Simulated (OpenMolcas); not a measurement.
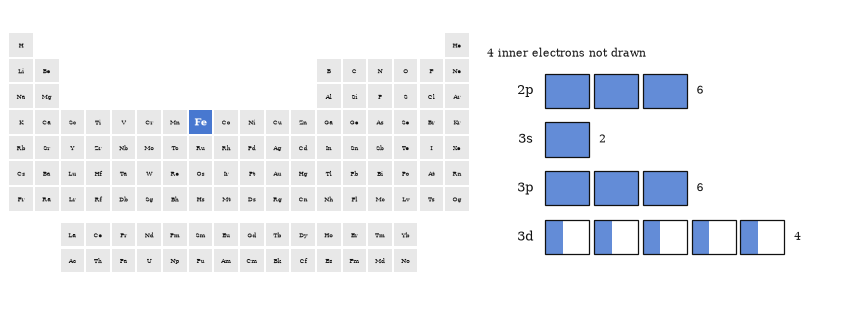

Left, the place of iron in the periodic table; right, the outer shells of the leading configuration of the lowest level: a box for each of the 2l + 1 orbitals, shaded by the share of the shell that is filled, with the electron count at the right.

# Run report: Fe⁴⁺, multiconfigurational calculation (part 1 of 2)

Fe⁴⁺, among 5 point charges of −1.5 e at 1.79 Å, square pyramid (C4v), axial distortion 0.96, whose field is part of the energies. Computed at this level: state-averaged CASSCF, active space 4 electrons in the shell 3d, basis ANO-RCC-VDZP, DKH2 scalar Hamiltonian, spin-orbit coupling by RASSI with atomic mean-field integrals (OpenMolcas).

### Input file
```
&GATEWAY
Coord
1

Fe 0.0 0.0 0.0
Basis=ANO-RCC-VDZP
Group=NoSym
NoMove
AngMom=0.0 0.0 0.0
AMFI
XField
5 Angstrom 0
1.790000 0.000000 0.000000 -1.500000
0.000000 1.790000 0.000000 -1.500000
-1.790000 0.000000 0.000000 -1.500000
0.000000 -1.790000 0.000000 -1.500000
0.000000 0.000000 1.718400 -1.500000
&SEWARD
&RASSCF
FileOrb=start.orb
Symmetry=1
Spin=5
nActEl=4 0 0
Inactive=9
Ras2=5
CIRoot=5 5 1
SDav=5
CIMx=300
Iter=120 100
PrWF=0.3
OrbListing=Nothing
MaxOrb=0
>>> COPY $Project.JobIph JOB001
&RASSCF
FileOrb=start.orb
Symmetry=1
Spin=3
nActEl=4 0 0
Inactive=9
Ras2=5
CIRoot=45 45 1
SDav=45
CIMx=300
Iter=120 100
PrWF=0.3
OrbListing=Nothing
MaxOrb=0
>>> COPY $Project.JobIph JOB002
&RASSCF
FileOrb=start.orb
Symmetry=1
Spin=1
nActEl=4 0 0
Inactive=9
Ras2=5
CIRoot=50 50 1
SDav=50
CIMx=300
Iter=120 100
PrWF=0.3
OrbListing=Nothing
MaxOrb=0
>>> COPY $Project.JobIph JOB003
&RASSI
NrOfJobIphs=3 5 45 50
1 2 3 4 5
1 2 3 4 5 6 7 8 9 10 11 12 13 14 15 16 17 18 19 20 21 22 23 24 25 26 27
28 29 30 31 32 33 34 35 36 37 38 39 40 41 42 43 44 45
1 2 3 4 5 6 7 8 9 10 11 12 13 14 15 16 17 18 19 20 21 22 23 24 25 26 27
28 29 30 31 32 33 34 35 36 37 38 39 40 41 42 43 44 45 46 47 48 49 50
IphNames
JOB001
JOB002
JOB003
EJob
SpinOrbit
DIPRint=1.0
SOCoupling=1000.0
Subsets=2
Property=9
'ANGMOM' 1 'ANGMOM' 2 'ANGMOM' 3 'MLTPL  1' 1 'MLTPL  1' 2 'MLTPL  1' 3
'AMFI' 1 'AMFI' 2 'AMFI' 3
SOProperty=3
'ANGMOM' 1 'ANGMOM' 2 'ANGMOM' 3
```

The file start.orb holds starting orbitals from an earlier step. A driver script formed the levels outside the program, from RASSI's spin-orbit matrix and the active-space energies, averaged over the components of each term or state.

Run as:
```bash
OMP_NUM_THREADS=1 MOLCAS_MEM=1689 MOLCAS_PROJECT=a pymolcas a.inp > a.log  # once for each step of the input, in one work folder
```

### Log (extracts)
```
--- SEWARD ---
Basis set label: FE.ANO-RCC...5S4P2D1F.

      Electronic valence basis set:
      ------------------
      Associated Effective Charge  26.000000 au
      Associated Actual Charge     26.000000 au
      Nuclear Model: Point charge

      Shell  nPrim  nBasis  Cartesian Spherical Contaminant
         s      21       5        X
         p      15       4        X
         d      10       2                 X
         f       6       1                 X
                  Relativistic Douglas-Kroll-Hess integrals:
                    - DKH order of Hamiltonian: 2
                    - DKH order of Properties : 0
                  Atomic mean-field integrals
--- RASSCF ---
Wave function specifications:
      -----------------------------

      Number of closed shell electrons          18
      Number of electrons in active shells       4
      Max number of holes in RAS1 space          0
      Max nr of electrons in RAS3 space          0
      Number of inactive orbitals                9
      Number of active orbitals                  5
      Number of secondary orbitals              20
      Spin quantum number                      2.0
      State symmetry                             1
Orbital specifications:
      -----------------------

      Symmetry species                           1
                                                 a
      Frozen orbitals                            0
      Inactive orbitals                          9
      Active orbitals                            5
      RAS1 orbitals                              0
      RAS2 orbitals                              5
      RAS3 orbitals                              0
      Secondary orbitals                        20
      Deleted orbitals                           0
      Number of basis functions                 34
      Number of CSFs                             5
      Number of root(s) required                 5
      Iter CI   SX   CI       RASSCF       Energy    max ROT     max BLB   max BLB  Level Ln srch  Step   QN
          iter iter root      energy       change     param      element    value   shift minimum  type update
 Nr of preliminary CI iterations:   1
      Total energies have been shifted. Add                -1000.00 au
        1   1    8    0  -275.86017504    0.00E+00   2.41E-01*   7  20 1 -6.57E-01*  0.00   0.00    SX    NO
        2   1    8    0  -276.43436115   -5.74E-01*  3.09E-02    9  22 1  2.40E-01*  0.00   0.00    SX    NO
        3   1    7    0  -276.45046059   -1.61E-02*  2.47E-02    7  20 1 -3.93E-02*  0.00   0.00    SX    NO
        4   1    7    0  -276.45241074   -1.95E-03*  1.59E-02    9  22 1  2.58E-02*  0.00   0.00    SX    NO
        5   1    7    0  -276.45286269   -4.52E-04* -6.73E-03    8  21 1 -1.25E-02*  0.00   0.64    QN   YES
        6   1    6    0  -276.45307464   -2.12E-04*  1.33E-03    7  20 1 -7.43E-04*  0.00   1.02    QN   YES
        7   1    6    0  -276.45307537   -7.35E-07*  5.34E-04   12  16 1  5.46E-04*  0.00   0.60    LS   YES
        8   1    5    0  -276.45307599   -6.15E-07*  8.15E-05   12  25 1  8.00E-05   0.00   1.00    QN   YES
        9   1    5    0  -276.45307602   -2.60E-08*  2.33E-05    9  22 1  1.63E-05   0.00   0.93    QN   YES
       10   1    4    0  -276.45307602   -6.22E-10  -7.30E-06   12  19 1  6.00E-06   0.00   0.82    QN   YES
      Convergence after 10 iterations
       11   1    4    0  -276.45307602   -5.62E-11  -7.30E-06    9  12 1  1.27E-06   0.00   0.82    QN   YES
      Natural orbitals and occupation numbers for root  1
      sym 1:   0.000000   1.000000   1.000000   1.000000   1.000000
      Natural orbitals and occupation numbers for root  2
      sym 1:   0.000000   1.000000   1.000000   1.000000   1.000000
      Natural orbitals and occupation numbers for root  3
      sym 1:   1.000000   1.000000   0.000000   1.000000   1.000000
::    RASSCF root number  1 Total energy:  -1276.47001524
::    RASSCF root number  2 Total energy:  -1276.45786375
::    RASSCF root number  3 Total energy:  -1276.44826890
::    RASSCF root number  4 Total energy:  -1276.44461610
::    RASSCF root number  5 Total energy:  -1276.44461610
--- RASSCF ---
Wave function specifications:
      -----------------------------

      Number of closed shell electrons          18
      Number of electrons in active shells       4
      Max number of holes in RAS1 space          0
      Max nr of electrons in RAS3 space          0
      Number of inactive orbitals                9
      Number of active orbitals                  5
      Number of secondary orbitals              20
      Spin quantum number                      1.0
      State symmetry                             1
Orbital specifications:
      -----------------------

      Symmetry species                           1
                                                 a
      Frozen orbitals                            0
      Inactive orbitals                          9
      Active orbitals                            5
      RAS1 orbitals                              0
      RAS2 orbitals                              5
      RAS3 orbitals                              0
      Secondary orbitals                        20
      Deleted orbitals                           0
      Number of basis functions                 34
      Number of CSFs                            45
      Number of root(s) required                45
      Iter CI   SX   CI       RASSCF       Energy    max ROT     max BLB   max BLB  Level Ln srch  Step   QN
          iter iter root      energy       change     param      element    value   shift minimum  type update
 Nr of preliminary CI iterations:   1
      Total energies have been shifted. Add                -1000.00 au
        1   1    8    0  -276.26642525    0.00E+00  -1.52E-02   11  24 1 -1.73E-02*  0.00   0.00    SX    NO
        2   1    7    0  -276.26726615   -8.41E-04* -5.15E-03    9  21 1 -1.48E-02*  0.00   0.00    SX    NO
        3   1    7    0  -276.26738544   -1.19E-04* -2.72E-03    9  21 1  6.09E-03*  0.00   0.00    SX    NO
        4   1    6    0  -276.26741410   -2.87E-05*  1.52E-03    9  21 1 -3.12E-03*  0.00   0.00    SX    NO
        5   1    6    0  -276.26742161   -7.51E-06*  5.95E-04    7  22 1  1.56E-03*  0.00   0.66    QN   YES
        6   1    5    0  -276.26742448   -2.87E-06*  8.44E-05   12  16 1  4.47E-05   0.00   1.00    QN   YES
        7   1    5    0  -276.26742448   -4.00E-09   3.16E-05   12  16 1 -2.64E-05   0.00   0.63    QN   YES
      Convergence after  7 iterations
        8   1    5    0  -276.26742449   -2.14E-09   3.16E-05   12  19 1  3.17E-07   0.00   0.63    QN   YES
      Natural orbitals and occupation numbers for root  1
      sym 1:   0.121286   0.957159   1.430644   0.474735   1.016176
      Natural orbitals and occupation numbers for root  2
      sym 1:   0.121286   1.430644   0.957159   0.474735   1.016176
      Natural orbitals and occupation numbers for root  3
      sym 1:   0.134172   0.949394   0.949394   0.924149   1.042891
::    RASSCF root number  1 Total energy:  -1276.34421393
::    RASSCF root number  2 Total energy:  -1276.34421393
::    RASSCF root number  3 Total energy:  -1276.34284636
::    RASSCF root number  4 Total energy:  -1276.34224058
::    RASSCF root number  5 Total energy:  -1276.33593583
::    RASSCF root number  6 Total energy:  -1276.33404432
::    RASSCF root number  7 Total energy:  -1276.33404432
::    RASSCF root number  8 Total energy:  -1276.33247139
::    RASSCF root number  9 Total energy:  -1276.33123464
::    RASSCF root number 10 Total energy:  -1276.32703291
::    RASSCF root number 11 Total energy:  -1276.32703291
::    RASSCF root number 12 Total energy:  -1276.32273506
::    RASSCF root number 13 Total energy:  -1276.32107301
::    RASSCF root number 14 Total energy:  -1276.32107301
::    RASSCF root number 15 Total energy:  -1276.31916954
::    RASSCF root number 16 Total energy:  -1276.31756368
::    RASSCF root number 17 Total energy:  -1276.31419274
::    RASSCF root number 18 Total energy:  -1276.31419274
::    RASSCF root number 19 Total energy:  -1276.30790645
::    RASSCF root number 20 Total energy:  -1276.30611886
::    RASSCF root number 21 Total energy:  -1276.30577936
::    RASSCF root number 22 Total energy:  -1276.30577936
::    RASSCF root number 23 Total energy:  -1276.30162534
::    RASSCF root number 24 Total energy:  -1276.30146749
::    RASSCF root number 25 Total energy:  -1276.30146749
::    RASSCF root number 26 Total energy:  -1276.30013389
::    RASSCF root number 27 Total energy:  -1276.29781094
::    RASSCF root number 28 Total energy:  -1276.29222293
::    RASSCF root number 29 Total energy:  -1276.29078690
::    RASSCF root number 30 Total energy:  -1276.29078690
--- RASSCF ---
Wave function specifications:
      -----------------------------

      Number of closed shell electrons          18
      Number of electrons in active shells       4
      Max number of holes in RAS1 space          0
      Max nr of electrons in RAS3 space          0
      Number of inactive orbitals                9
      Number of active orbitals                  5
      Number of secondary orbitals              20
      Spin quantum number                      0.0
      State symmetry                             1
Orbital specifications:
      -----------------------

      Symmetry species                           1
                                                 a
      Frozen orbitals                            0
      Inactive orbitals                          9
      Active orbitals                            5
      RAS1 orbitals                              0
      RAS2 orbitals                              5
      RAS3 orbitals                              0
      Secondary orbitals                        20
      Deleted orbitals                           0
      Number of basis functions                 34
      Number of CSFs                            50
      Number of root(s) required                50
      Iter CI   SX   CI       RASSCF       Energy    max ROT     max BLB   max BLB  Level Ln srch  Step   QN
          iter iter root      energy       change     param      element    value   shift minimum  type update
 Nr of preliminary CI iterations:   1
      Total energies have been shifted. Add                -1000.00 au
        1   1    7    0  -276.17510619    0.00E+00  -6.70E-03   12  26 1 -7.69E-03*  0.00   0.00    SX    NO
        2   1    7    0  -276.17532622   -2.20E-04* -2.24E-03    7  22 1 -7.59E-03*  0.00   0.00    SX    NO
        3   1    6    0  -276.17535631   -3.01E-05* -1.18E-03    7  22 1  3.02E-03*  0.00   0.00    SX    NO
        4   1    6    0  -276.17536336   -7.05E-06* -5.69E-04    7  22 1 -1.54E-03*  0.00   0.00    SX    NO
        5   1    6    0  -276.17536511   -1.75E-06* -1.86E-04    7  22 1  7.58E-04*  0.00   0.66    QN   YES
        6   1    4    0  -276.17536571   -5.98E-07* -1.69E-05   13  16 1 -8.92E-06   0.00   1.00    QN   YES
        7   1    4    0  -276.17536571   -3.10E-10  -5.95E-06   13  16 1  4.80E-06   0.00   0.65    QN   YES
      Convergence after  7 iterations
        8   1    4    0  -276.17536571   -1.20E-10  -5.95E-06   13  19 1 -3.51E-08   0.00   0.65    QN   YES
      Natural orbitals and occupation numbers for root  1
      sym 1:   0.180565   1.254157   0.520001   0.791119   1.254157
      Natural orbitals and occupation numbers for root  2
      sym 1:   0.091979   0.939600   1.052670   0.524845   1.390907
      Natural orbitals and occupation numbers for root  3
      sym 1:   0.091979   1.390907   0.524845   1.052670   0.939600
::    RASSCF root number  1 Total energy:  -1276.28684626
::    RASSCF root number  2 Total energy:  -1276.28624202
::    RASSCF root number  3 Total energy:  -1276.28624202
::    RASSCF root number  4 Total energy:  -1276.28495166
::    RASSCF root number  5 Total energy:  -1276.27507649
::    RASSCF root number  6 Total energy:  -1276.27507649
::    RASSCF root number  7 Total energy:  -1276.27400370
::    RASSCF root number  8 Total energy:  -1276.27301951
::    RASSCF root number  9 Total energy:  -1276.27274037
::    RASSCF root number 10 Total energy:  -1276.27233229
::    RASSCF root number 11 Total energy:  -1276.26952552
::    RASSCF root number 12 Total energy:  -1276.26952552
::    RASSCF root number 13 Total energy:  -1276.26828413
::    RASSCF root number 14 Total energy:  -1276.26366836
::    RASSCF root number 15 Total energy:  -1276.26323172
::    RASSCF root number 16 Total energy:  -1276.26277287
::    RASSCF root number 17 Total energy:  -1276.26277287
::    RASSCF root number 18 Total energy:  -1276.25574642
::    RASSCF root number 19 Total energy:  -1276.25473314
::    RASSCF root number 20 Total energy:  -1276.25107148
::    RASSCF root number 21 Total energy:  -1276.25054443
::    RASSCF root number 22 Total energy:  -1276.25054443
::    RASSCF root number 23 Total energy:  -1276.22934218
::    RASSCF root number 24 Total energy:  -1276.22054334
::    RASSCF root number 25 Total energy:  -1276.21779400
::    RASSCF root number 26 Total energy:  -1276.21356022
::    RASSCF root number 27 Total energy:  -1276.21356022
::    RASSCF root number 28 Total energy:  -1276.20908847
::    RASSCF root number 29 Total energy:  -1276.18729255
::    RASSCF root number 30 Total energy:  -1276.18472199
```

(Continued in part 2.) Outcome of the run: converged.

Run time: the OpenMolcas run behind this needed 21 s of wall time on one thread of Arm Neoverse V2. The host was shared with other jobs, which can slow a run.
